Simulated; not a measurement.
# Relaxation around Mo on the Al site in AlN

Mo on the Al site in AlN, a crystal with space group P6₃mc: neutral, in a supercell of 72 atoms whose total spin moment was set to 3 μB. The atoms were relaxed with r²SCAN.

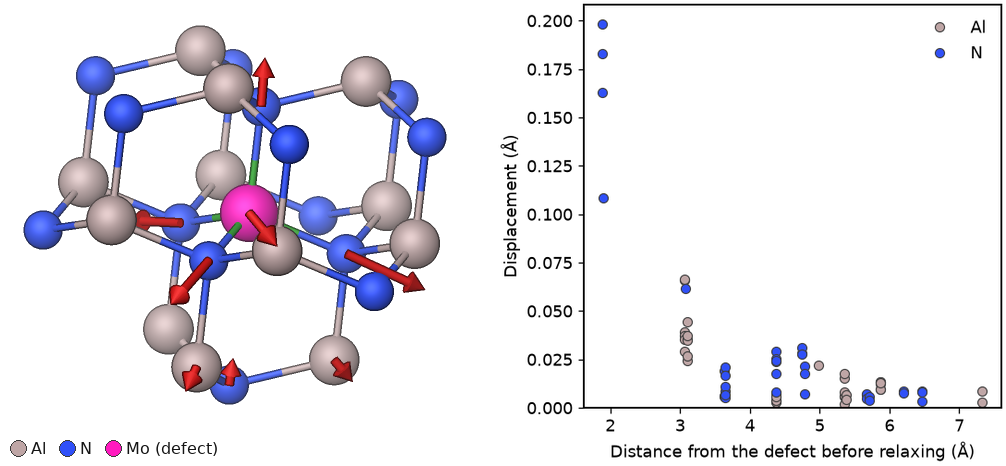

Left: the surroundings of the defect before relaxing, with arrows 8 times as long as the displacements. Right: how far each other atom moves.

The nearest neighbours of the Mo atom are four N. Their distance from it grows from 1.89 to 2.06 Å on average. They don't all do so alike: afterwards they lie between 2.02 and 2.12 Å away. Mo itself leaves the site's centre by 0.11 Å. The largest displacement of another atom is 0.20 Å; beyond 4.7 Å, half the shortest distance between a defect and its periodic image, no atom moves by more than 0.04 Å.

The run (relaxation of atoms, r2SCAN, spin-polarised, Al35MoN36, 72 atoms, k-mesh 1×1×1, cutoff 500 eV) took 4.3 min on 4 threads of Arm Neoverse V1, shared host.
